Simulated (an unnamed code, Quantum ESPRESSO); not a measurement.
# Quantum ESPRESSO and the unnamed code on the carriers of AlP

How far can the band-edge numbers of AlP be trusted? Compute them twice, with different programs.

Main program and level: Quantum ESPRESSO 7.5 and the unnamed code; DFT LDA, scalar-relativistic, plane waves, GBRV ultrasoft pseudopotentials, in the first sound run; inputs show where later runs differ.

The database entry behind the starting cell differs from later determinations by our own check (0.1 to 0.3 % short, probably kX units), so it need not match the best structure at ambient conditions.

## Step 1: The starting structure

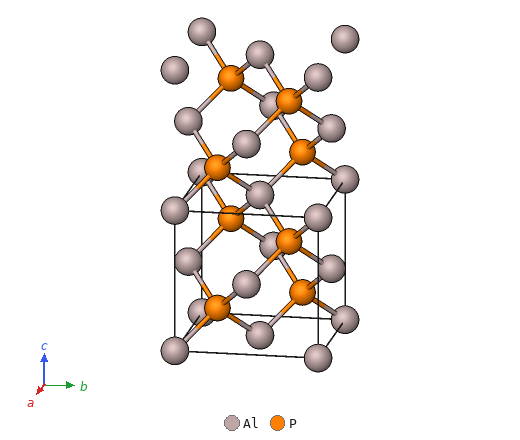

The cell as given, slightly off an axis (aluminium light grey, phosphorus orange). 1×1×2 cells are drawn. This picture shows the conventional cell, with its axes. Bonds to atoms that aren't drawn are left out. Some periodic images of atoms are drawn too.

## Step 2: Ground state, Quantum ESPRESSO

The self-consistent density of the unstrained cell, on which its band runs build.

scf.in

```
&control
   calculation = 'scf'
   prefix = 'x'
   outdir = './tmp'
   pseudo_dir = './pseudo'
   tprnfor = .true.
   tstress = .true.
/
&system
   ibrav = 0
   nat = 2
   ntyp = 2
   ecutwfc = 40.0
   ecutrho = 240.0
   occupations = 'fixed'
   nbnd = 6
/
&electrons
   conv_thr = 1.0d-12
   mixing_beta = 0.7
   electron_maxstep = 100
/
ATOMIC_SPECIES
 Al     26.9815  Al.upf
 P      30.9738  P.upf
CELL_PARAMETERS angstrom
     0.000000000    2.725500000    2.725500000
     2.725500000    0.000000000    2.725500000
     2.725500000    2.725500000    0.000000000
ATOMIC_POSITIONS crystal
 Al     0.000000000   0.000000000   0.000000000
 P      0.250000000   0.250000000   0.250000000
K_POINTS automatic
 8 8 8 0 0 0
```

On the command line:

```console
$ OMP_NUM_THREADS=1 mpirun -n 4 pw.x -nk 4 -in scf.in > scf.out
```

Output:

```text
Program PWSCF v.7.5

     This program is part of the open-source Quantum ESPRESSO suite
     for quantum simulation of materials; please cite
         "P. Giannozzi et al., J. Phys.:Condens. Matter 21 395502 (2009);
         "P. Giannozzi et al., J. Phys.:Condens. Matter 29 465901 (2017);
         "P. Giannozzi et al., J. Chem. Phys. 152 154105 (2020);
     in publications or presentations arising from this work. More details at

     Message from routine setup:
     using ibrav=0 with symmetry is DISCOURAGED, use correct ibrav instead

     G-vector sticks info
     --------------------
     sticks:   dense  smooth     PW     G-vecs:    dense   smooth      PW
     Sum         871     583    187                17153     9377    1639

     Using Slab Decomposition

     bravais-lattice index     =            0
     lattice parameter (alat)  =       7.2838  a.u.
     unit-cell volume          =     273.2531 (a.u.)^3
     number of atoms/cell      =            2
     number of atomic types    =            2
     number of electrons       =         8.00
     number of Kohn-Sham states=            6
     kinetic-energy cutoff     =      40.0000  Ry
     charge density cutoff     =     240.0000  Ry
     scf convergence threshold =      1.0E-12
     mixing beta               =       0.7000
     number of iterations used =            8  plain     mixing
     Exchange-correlation=  SLA  PZ   NOGX NOGC
                           (   1   1   0   0   0   0   0)

     celldm(1)=   7.283834  celldm(2)=   0.000000  celldm(3)=   0.000000
     celldm(4)=   0.000000  celldm(5)=   0.000000  celldm(6)=   0.000000

     crystal axes: (cart. coord. in units of alat)
               a(1) = (   0.000000   0.707107   0.707107 )
               a(2) = (   0.707107   0.000000   0.707107 )
               a(3) = (   0.707107   0.707107   0.000000 )

     reciprocal axes: (cart. coord. in units 2 pi/alat)
               b(1) = ( -0.707107  0.707107  0.707107 )
               b(2) = (  0.707107 -0.707107  0.707107 )
               b(3) = (  0.707107  0.707107 -0.707107 )

     PseudoPot. # 1 for Al read from file:
     ./pseudo/Al.upf
     Pseudo is Ultrasoft + core correction, Zval =  3.0
     Using radial grid of  893 points,  3 beta functions with:
                l(1) =   0
                l(2) =   1
                l(3) =   2
     Q(r) pseudized with  8 coefficients,  rinner =    0.900   0.900   0.900
                                                       0.900   0.900

     PseudoPot. # 2 for P  read from file:
     ./pseudo/P.upf
     Pseudo is Ultrasoft + core correction, Zval =  5.0
     Using radial grid of  903 points,  6 beta functions with:
                l(1) =   0
                l(2) =   0
                l(3) =   1
                l(4) =   1
                l(5) =   2
                l(6) =   2
     Q(r) pseudized with  8 coefficients,  rinner =    1.300   1.300   1.300
                                                       1.300   1.300

     atomic species   valence    mass     pseudopotential
     Al                3.00    26.98150     Al( 1.00)
     P                 5.00    30.97380     P ( 1.00)

     24 Sym. Ops. (no inversion) found

   Cartesian axes

     site n.     atom                  positions (alat units)
         1        Al     tau(   1) = (   0.0000000   0.0000000   0.0000000  )
         2        P      tau(   2) = (   0.3535534   0.3535534   0.3535534  )

     number of k points=    29
                       cart. coord. in units 2pi/alat
        k(    1) = (   0.0000000   0.0000000   0.0000000), wk =   0.0039062
        k(    2) = (   0.0883883   0.0883883  -0.0883883), wk =   0.0312500
        k(    3) = (   0.1767767   0.1767767  -0.1767767), wk =   0.0312500
        k(    4) = (   0.2651650   0.2651650  -0.2651650), wk =   0.0312500
        k(    5) = (  -0.3535534  -0.3535534   0.3535534), wk =   0.0156250
        k(    6) = (   0.1767767   0.0000000   0.0000000), wk =   0.0234375
        k(    7) = (   0.2651650   0.0883883  -0.0883883), wk =   0.0937500
        k(    8) = (   0.3535534   0.1767767  -0.1767767), wk =   0.0937500
        k(    9) = (  -0.2651650  -0.4419417   0.4419417), wk =   0.0937500
        k(   10) = (  -0.1767767  -0.3535534   0.3535534), wk =   0.0937500
        k(   11) = (  -0.0883883  -0.2651650   0.2651650), wk =   0.0937500
        k(   12) = (   0.0000000  -0.1767767   0.1767767), wk =   0.0468750
        k(   13) = (   0.3535534   0.0000000   0.0000000), wk =   0.0234375
        k(   14) = (   0.4419417   0.0883883  -0.0883883), wk =   0.0937500
        k(   15) = (  -0.1767767  -0.5303301   0.5303301), wk =   0.0937500
        k(   16) = (  -0.0883883  -0.4419417   0.4419417), wk =   0.0937500
[...]
k(   22) = (   0.3535534   0.1767767   0.0000000), wk =   0.0937500
        k(   23) = (  -0.2651650  -0.4419417   0.6187184), wk =   0.1875000
        k(   24) = (  -0.1767767  -0.3535534   0.5303301), wk =   0.0937500
        k(   25) = (  -0.1767767  -0.5303301   0.7071068), wk =   0.0937500
        k(   26) = (  -0.0883883  -0.4419417   0.6187184), wk =   0.1875000
        k(   27) = (   0.0000000  -0.3535534   0.5303301), wk =   0.0937500
        k(   28) = (  -0.7071068   0.1767767  -0.0000000), wk =   0.0468750
        k(   29) = (  -0.7071068   0.3535534   0.0000000), wk =   0.0234375

     Dense  grid:    17153 G-vectors     FFT dimensions: (  36,  36,  36)

     Smooth grid:     9377 G-vectors     FFT dimensions: (  30,  30,  30)

     Initial potential from superposition of free atoms

     starting charge       7.9977, renormalised to       8.0000
     Starting wfcs are    8 randomized atomic wfcs

     per-process dynamical memory:    18.0 Mb

     Self-consistent Calculation

     iteration #  1     ecut=    40.00 Ry     beta= 0.70
     Davidson diagonalization with overlap
     ethr =  1.00E-02,  avg # of iterations =  3.3

     total energy              =     -22.27082522 Ry
     estimated scf accuracy    <       0.09289590 Ry

     iteration #  2     ecut=    40.00 Ry     beta= 0.70
     Davidson diagonalization with overlap
     ethr =  1.16E-03,  avg # of iterations =  2.1

     total energy              =     -22.29061318 Ry
     estimated scf accuracy    <       0.01510565 Ry

     iteration #  3     ecut=    40.00 Ry     beta= 0.70
     Davidson diagonalization with overlap
     ethr =  1.89E-04,  avg # of iterations =  2.5

     total energy              =     -22.29319424 Ry
     estimated scf accuracy    <       0.00042955 Ry

     iteration #  4     ecut=    40.00 Ry     beta= 0.70
     Davidson diagonalization with overlap
     ethr =  5.37E-06,  avg # of iterations =  5.9

     total energy              =     -22.29322624 Ry
     estimated scf accuracy    <       0.00004369 Ry

     iteration #  5     ecut=    40.00 Ry     beta= 0.70
     Davidson diagonalization with overlap
     ethr =  5.46E-07,  avg # of iterations =  4.1

     total energy              =     -22.29324514 Ry
     estimated scf accuracy    <       0.00000109 Ry

     iteration #  6     ecut=    40.00 Ry     beta= 0.70
     Davidson diagonalization with overlap
     ethr =  1.36E-08,  avg # of iterations =  5.0

     total energy              =     -22.29324853 Ry
     estimated scf accuracy    <       0.00000002 Ry

     iteration #  7     ecut=    40.00 Ry     beta= 0.70
     Davidson diagonalization with overlap
     ethr =  2.73E-10,  avg # of iterations =  4.5

     total energy              =     -22.29324856 Ry
     estimated scf accuracy    <          4.6E-10 Ry

     iteration #  8     ecut=    40.00 Ry     beta= 0.70
     Davidson diagonalization with overlap
     ethr =  5.70E-12,  avg # of iterations =  5.3

     total energy              =     -22.29324856 Ry
     estimated scf accuracy    <          1.2E-10 Ry

     iteration #  9     ecut=    40.00 Ry     beta= 0.70
     Davidson diagonalization with overlap
     ethr =  1.50E-12,  avg # of iterations =  2.1

     total energy              =     -22.29324856 Ry
     estimated scf accuracy    <          6.8E-12 Ry

     iteration # 10     ecut=    40.00 Ry     beta= 0.70
     Davidson diagonalization with overlap
     ethr =  1.00E-13,  avg # of iterations =  3.5

     End of self-consistent calculation

          k = 0.0000 0.0000 0.0000 (  1211 PWs)   bands (ev):

    -6.6916   4.8770   4.8770   4.8770   7.9882   9.3297

          k = 0.0884 0.0884-0.0884 (  1185 PWs)   bands (ev):

    -6.5170   3.6193   4.7239   4.7239   8.4254   9.6161

          k = 0.1768 0.1768-0.1768 (  1176 PWs)   bands (ev):

    -6.0246   1.6410   4.4218   4.4218   8.0448   9.9266

          k = 0.2652 0.2652-0.2652 (  1167 PWs)   bands (ev):

    -5.3588  -0.0256   4.1815   4.1815   7.6661   9.7419

          k =-0.3536-0.3536 0.3536 (  1170 PWs)   bands (ev):

    -4.9778  -0.7525   4.0946   4.0946   7.5302   9.5999

          k = 0.1768 0.0000 0.0000 (  1179 PWs)   bands (ev):

    -6.4585   3.7340   4.3904   4.3904   8.6966   9.1121

          k = 0.2652 0.0884-0.0884 (  1170 PWs)   bands (ev):

    -6.0696   2.2092   4.0137   4.0807   8.4723   9.5230

          k = 0.3536 0.1768-0.1768 (  1174 PWs)   bands (ev):

    -5.4452   0.5241   3.6260   3.8009   8.2485   9.6530

          k =-0.2652-0.4419 0.4419 (  1168 PWs)   bands (ev):

    -4.9098  -0.5371   3.2486   3.8192   8.1519   9.4548

          k =-0.1768-0.3536 0.3536 (  1160 PWs)   bands (ev):

    -5.0441  -0.2912   3.0956   4.0530   8.3147   9.5619

          k =-0.0884-0.2652 0.2652 (  1167 PWs)   bands (ev):

    -5.6710   1.0514   3.2463   4.4175   8.6795   9.8887

          k = 0.0000-0.1768 0.1768 (  1169 PWs)   bands (ev):

    -6.2350   2.6445   3.8358   4.7282   8.9831   9.4702

          k = 0.3536 0.0000 0.0000 (  1174 PWs)   bands (ev):

    -5.7953   1.9374   3.5558   3.5558   7.5961   8.8332

          k = 0.4419 0.0884-0.0884 (  1168 PWs)   bands (ev):

    -5.2664   0.8413   2.9335   3.2881   7.4972   8.7379

          k =-0.1768-0.5303 0.5303 (  1168 PWs)   bands (ev):

    -4.7112  -0.1069   2.1479   3.2917   7.5338  10.0703

          k =-0.0884-0.4419 0.4419 (  1164 PWs)   bands (ev):

    -4.6226  -0.2149   1.7089   3.5619   7.8680  10.9039

          k = 0.0000-0.3536 0.3536 (  1171 PWs)   bands (ev):

[...]
k = 0.5303-0.0000 0.0000 (  1162 PWs)   bands (ev):

[...]
k =-0.0884-0.6187 0.6187 (  1166 PWs)   bands (ev):

[...]
k = 0.0000-0.5303 0.5303 (  1154 PWs)   bands (ev):

[...]
k =-0.7071 0.0000 0.0000 (  1162 PWs)   bands (ev):

[...]
k = 0.3536 0.1768 0.0000 (  1169 PWs)   bands (ev):

[...]
k =-0.2652-0.4419 0.6187 (  1162 PWs)   bands (ev):

[...]
k =-0.1768-0.3536 0.5303 (  1164 PWs)   bands (ev):

[...]
k =-0.1768-0.5303 0.7071 (  1171 PWs)   bands (ev):

    -4.7612   0.2002   2.3106   2.8343   7.7543   8.6578

          k =-0.0884-0.4419 0.6187 (  1169 PWs)   bands (ev):

    -4.3924  -0.1579   1.6135   2.6618   8.1498  10.0110

          k = 0.0000-0.3536 0.5303 (  1166 PWs)   bands (ev):

    -4.5202  -0.0208   1.4569   2.9941   8.6156  10.3859

          k =-0.7071 0.1768-0.0000 (  1160 PWs)   bands (ev):

    -4.2749  -0.3509   2.1640   2.3069   7.4110   8.3308

          k =-0.7071 0.3536 0.0000 (  1176 PWs)   bands (ev):

    -4.2480  -0.1234   1.6305   1.9836   9.1053  10.7020

     highest occupied, lowest unoccupied level (ev):     4.8770    6.3113

!    total energy              =     -22.29324856 Ry
     estimated scf accuracy    <          2.5E-13 Ry

     The total energy is the sum of the following terms:
     one-electron contribution =       3.52295886 Ry
     hartree contribution      =       1.83292016 Ry
     xc contribution           =     -10.18041705 Ry
     ewald contribution        =     -17.46871052 Ry

     convergence has been achieved in  10 iterations

     Forces acting on atoms (cartesian axes, Ry/au):

     atom    1 type  1   force =     0.00000000    0.00000000   -0.00000000
     atom    2 type  2   force =    -0.00000000   -0.00000000    0.00000000

     Total force =     0.000000     Total SCF correction =     0.000000

     Computing stress (Cartesian axis) and pressure

          total   stress  (Ry/bohr**3)                   (kbar)     P=       -9.02
  -0.00006130   0.00000000   0.00000000           -9.02        0.00        0.00
   0.00000000  -0.00006130   0.00000000            0.00       -9.02        0.00
   0.00000000   0.00000000  -0.00006130            0.00        0.00       -9.02

     Writing all to output data dir ./tmp/x.save/ :
     XML data file, charge density, pseudopotentials, collected wavefunctions

   JOB DONE.
```

It took 2.8 s on 4 MPI ranks of Intel Xeon Platinum 8488C (Sapphire Rapids), shared host; peak memory 0.08 GiB.

This step gave:

- free energy: -303.3151 eV
- energy per atom: -151.6575 eV
- volume per atom: 20.25 Å³
- pressure: -0.9020 GPa
- gap on the ground-state mesh: 1.434 eV

At this level the gap is 1.43 eV on the k-mesh of the self-consistent run, which can miss the band edges.

[end of part 1 of 4]

[Launcher and loader lines and one remark on files are left out of these logs.]

[Logs are printed without paths, hosts, clocks, repeated set-up lines and the standing remarks that a program may print on its own settings, such as how far it seeks lower states.]

[Hosts, paths, dates, database ids (printed as entryN), source tags and the programs' standing remarks are cut or masked in the printed files.]
